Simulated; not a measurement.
# How the magnetic order of Fe₂B melts

Fe₂B (space group I4/mcm, No. 140), with a = 5.099 Å and c = 4.240 Å. Classical Heisenberg spins (864 of them), simulated by Monte Carlo with exchange couplings computed with PBEsol.

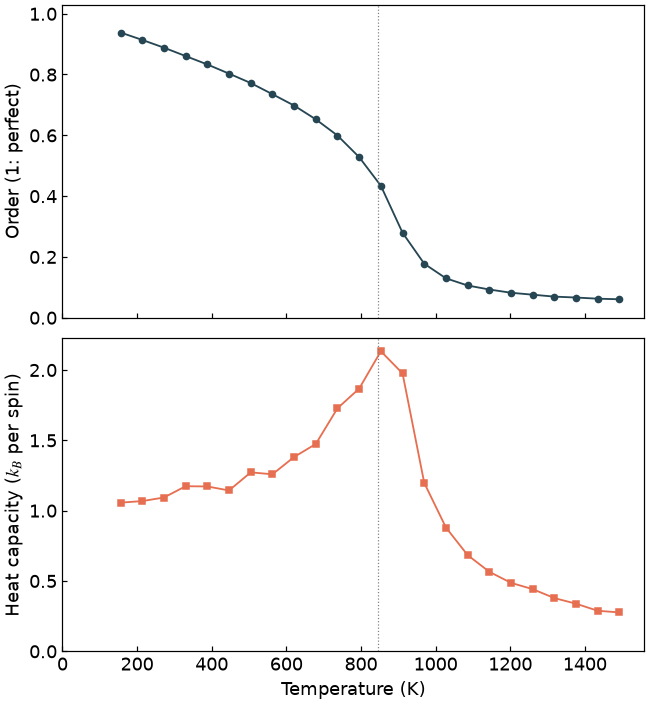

The heat capacity peaks near 846 K, where the ferromagnetic order breaks down; the grid of temperatures makes this uncertain by some 58 K. Mean-field theory with the same couplings puts the transition at 1294 K, about 50 % higher, because it leaves out the fluctuations of neighbouring spins. Couplings and temperature belong to the order that was computed; the real material may order differently. Above the peak a little order remains because the simulated piece of crystal is finite, and the scatter of the points is statistical. Towards low temperature the heat capacity tends to one k_B per spin, not to zero: the spins are classical vectors.

Cost of the run (SCF, exchange couplings and bands, from a saved state, PBEsol, spin-polarised, Fe2B, 6 atoms, k-mesh 10×10×10, cutoff 420 eV): 13 min of wall time on 4 threads of Intel Xeon Platinum 8488C (Sapphire Rapids), shared host. The earlier runs whose files it reads are not counted.
